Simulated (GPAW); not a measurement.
# Optical spectrum of BaS, level by level, part 2 of 2

How far do the settings move the optical read-outs of BaS?

GPAW 26.7.0; DFT, revPBE, plane-wave PAW (GPAW data sets), scalar-relativistic, RPA, optical limit.

So far. Step 7 (Scissors of 2 eV): The Im ε (base run) has its highest peak at 6.87 eV.  Step 8 (Bootstrap kernel with scissors of 2 eV): ε∞ goes from 4.32 to 4.24 and the main peak, at 6.86 eV before, now lies at 7.54 eV, at about the same cost with the bands' step included (this step alone took 10 s, against 10 s). Kernel and scissors change together here, so their effects are mixed.

### Step 9. Coarser mesh, 8×8×8

A change of the response mesh tests the sum over the zone.

This step: DFT, revPBE, plane-wave PAW (GPAW data sets), scalar-relativistic, bands at fixed density (GPAW 26.7.0).

Input file nscf.py:

```python
from ase.dft.bandgap import bandgap
from gpaw import GPAW, FermiDirac

calc = GPAW('gs.gpw').fixed_density(kpts={'size': (8, 8, 8), 'gamma': True}, nbands=24, convergence={'bands': 18},
                                    occupations=FermiDirac(0.001), txt='nscf.txt')
print('gap (eV)', bandgap(calc, output=None)[0])
print('direct gap (eV)', bandgap(calc, direct=True, output=None)[0])
calc.write('full.gpw', mode='all')
```

Run with:

```
$ OMP_NUM_THREADS=1 python nscf.py
```

Numbers of over 12 decimals in the logs are rounded to 6 here.

Log:

```text
Diagonalizing LCAO Hamiltonian
Converting LCAO to pw mode
convergence criteria:
- Maximum integral of absolute [eigenst]ate change: 4e-08 eV^2 / valence electron
maximum number of iterations: 150

SCF iterations
|iter     |      energy | eigst |  dens |
|iter:   1||             | +2.45 |       |
|iter:   2||             | +1.20 |       |
|iter:   3||             | -0.46 |       |
[...]
|iter:   7||             | -5.47 |       |
|iter:   8||             | -6.59 |       |
|iter:   9||             | -7.64c|       |
SCF steps: 9
  __  _  _
 | _ |_)|_||  |
 |__||  | ||/\| - 26.7.0

Versions:
  Python: 3.12.14
  ASE:    3.29.0
  Numpy:  2.5.5
  Scipy:  1.18.1
  Libxc:  7.0.0

Input parameters:
  mode=PW(ecut=400.0),
  convergence={'bands': 18},
  gpts=array([21, 21, 21]),
  kpts=MonkhorstPack(size=(8, 8, 8), gamma=True),
  maxiter=150,
  nbands=24,
  occupations=Occupations(name='fermi-dirac', width=0.001, fixmagmom=False),
  parallel={},
  xc=XC(name='revPBE')

--- standard output ---
gap (eV) 2.241734
direct gap (eV) 2.369656
```

It took 13 s on 1 thread of Arm Neoverse V2, shared host; peak memory 0.15 GiB.

Against step 3 (now k-mesh 8×8×8), the gap on the k-mesh stays at 2.24 eV.

### Step 10. Dielectric function on the coarser mesh, 8×8×8

This step: DFT, revPBE, plane-wave PAW (GPAW data sets), scalar-relativistic, RPA, optical limit (GPAW 26.7.0).

Input file df.py:

```python
from gpaw.response.df import DielectricFunction

df = DielectricFunction('full.gpw', frequencies={'type': 'nonlinear', 'domega0': 0.03, 'omega2': 8},
                        ecut=50,
                        eta=0.1,
                        nbands=18,
                        txt='df.txt')
for direction in ['x']:
    df.get_dielectric_function(xc='RPA', direction=direction, filename=f'df_{direction}.csv')
```

Run with:

```
$ OMP_NUM_THREADS=1 python df.py
```

Log:

```text
Using integrator: PointIntegrator
NonLinearFrequencyDescriptor(from 0.000 to 41.107 eV, 439 points)
Nonperiodic BCs:  [False False False]
Using integrator: PointIntegrator
NonLinearFrequencyDescriptor(from 0.000 to 41.107 eV, 439 points)
Nonperiodic BCs:  [False False False]

Calculating chi0 body with:
    Ground state adapter containing:
    Number of spins: 1
    Number of kpoints: 512
    Number of irreducible kpoints: 29
    Number of completely occupied states: 8
    Number of partially occupied states: 8

    Linear response parametrization:
    q_c: [0.0, 0.0, 0.0]
[...]
Calculating chi0 optical extensions with:
    Ground state adapter containing:
    Number of spins: 1
    Number of kpoints: 512
    Number of irreducible kpoints: 29
    Number of completely occupied states: 8
    Number of partially occupied states: 8

    Linear response parametrization:
    Number of frequency points: 439
    Planewave cutoff: 50.0
    Number of bands: 18
    Number of planewaves: 59
    Broadening (eta): 0.1
Integrating chi0 head and wings.

Symmetries of q_c:
    Direct symmetries (Uq -> q): 48
    Indirect symmetries (TUq -> q): 0
In total 48 allowed symmetries.

29 groups of equivalent kpoints. 94.3359375% reduction.

Integral kind: spectral function wings
```

The job ended after 3.8 s (1 thread; peak memory 0.28 GiB).

Numbers from this step:

| Quantity | Value |
| --- | --- |
| electronic dielectric constant ε∞, mean over x, y and z (by symmetry where fewer were run) | 4.318 |
| main peak of Im epsilon, first axis | 5.917 eV |

The Im ε has structure finer than the step of the table below, so its rows give means over 0.5 eV, whole bins alone (the curve runs from 0 to 10.7 eV). Peaks (eV: height): base run 6.87: 6.66; dielectric function on the coarser mesh, 8×8×8 5.51: 5.46, 5.92: 7.15, 6.82: 7.11, 7.79: 6.12, 8.64: 3.28.

The runs together. Im ε against photon energy; means over each step:

| photon energy (eV) | base run | dielectric function on the coarser mesh, 8×8×8 |
| --- | --- | --- |
| 0.5 | 0.0116 | 0.0117 |
| 1.0 | 0.0259 | 0.0262 |
| 1.5 | 0.0487 | 0.0500 |
| 2.0 | 0.115 | 0.133 |
| 2.5 | 0.698 | 0.649 |
| 3.0 | 1.30 | 1.37 |
| 3.5 | 1.57 | 1.52 |
| 4.0 | 2.16 | 2.15 |
| 4.5 | 2.71 | 2.78 |
| 5.0 | 3.61 | 3.50 |
| 5.5 | 4.60 | 4.46 |
| 6.0 | 5.64 | 6.02 |
| 6.5 | 5.82 | 5.48 |
| 7.0 | 6.03 | 6.44 |
| 7.5 | 4.88 | 4.46 |
| 8.0 | 3.63 | 3.73 |
| 8.5 | 2.43 | 2.68 |
| 9.0 | 1.86 | 1.59 |
| 9.5 | 1.49 | 1.62 |
| 10.0 | 1.30 | 1.30 |

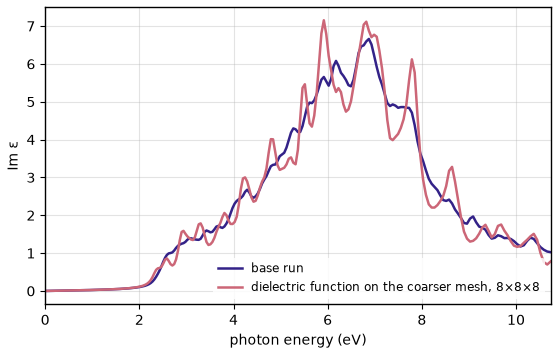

Im ε against photon energy.

ε∞ stays at 4.32 and the main peak, at 6.86 eV before, now lies at 5.92 eV (another peak of like height takes the lead), in 24 % of the base run's time with the bands' step included (this step alone took 3.8 s, against 10 s).

### Step 11. Cost and result

Times include the step that made the bands; memory is that of the last step alone.

Times are for 1 thread of Arm Neoverse V2, shared host. The series side by side:

| no. | run | electronic dielectric constant ε∞, mean over x, y and z (by symmetry where fewer were run) | main peak of Im epsilon, first axis (eV) | time | memory (GiB) |
| --- | --- | --- | --- | --- | --- |
| 1 | dielectric function, RPA | 4.315 | 6.864 | 70 s | 0.3 |
| 2 | local-field cutoff, 15 eV | 4.393 | 6.850 | 71 s | 0.23 |
| 3 | ALDA kernel | 4.550 | 6.710 | 72 s | 0.73 |
| 4 | scissors of 2 eV | 3.561 | 8.867 | 70 s | 0.3 |
| 5 | bootstrap kernel with scissors of 2 eV | 4.235 | 7.545 | 70 s | 0.3 |
| 6 | dielectric function on the coarser mesh, 8×8×8 | 4.318 | 5.917 | 17 s | 0.28 |

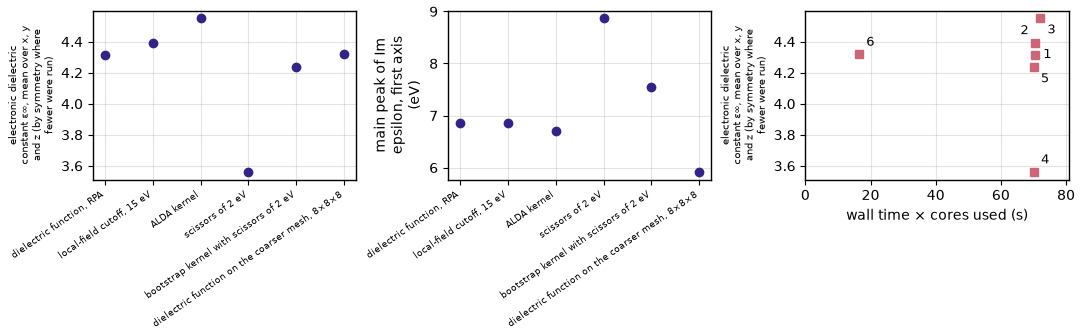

The series as plots; the last panel sets the first result against cost, with the runs numbered as in the table.

### Step 12. Outcome

* electronic dielectric constant ε∞, mean over x, y and z (by symmetry where fewer were run) (RPA): 4.32
* main peak of Im epsilon, first axis: 6.86 eV

**Reading.** ε∞ moves most in “scissors of 2 eV” (-17 %), “ALDA kernel” (+5 %) and “bootstrap kernel with scissors of 2 eV” (-2 %). It changes by under 1 % in “dielectric function on the coarser mesh, 8×8×8”. On the mesh the gap is 2.24 eV and the least direct gap 2.37 eV, so on this mesh the band edges lie at different points. Across the runs of step 11 the electronic dielectric constant ε∞, mean over x, y and z (by symmetry where fewer were run) runs from 3.56 (scissors of 2 eV) to 4.55 (ALDA kernel), while the wall time spans a factor of 4.4. In the base spectrum excitons and phonon-assisted transitions are missing; revPBE gaps are as a rule too small, which pulls the onset down and ε∞ up. Long-range and bootstrap kernels model the attraction of electron and hole only roughly. Spin-orbit coupling is left out although heavy atoms are present. The sum runs over mesh points, so small or evenly spaced maxima can still be ripples of the mesh. The curves end at 11 eV, about where the summed bands run out.

[Machine, clock and banner lines and Python warnings are left out of the logs.]

[Logs are printed without paths, hosts, clocks, repeated set-up lines and the standing remarks that a program may print on its own settings, such as how far it seeks lower states.]

[Hosts, paths, dates, database ids (printed as entryN), source tags and the programs' standing remarks are cut or masked in the printed files.]
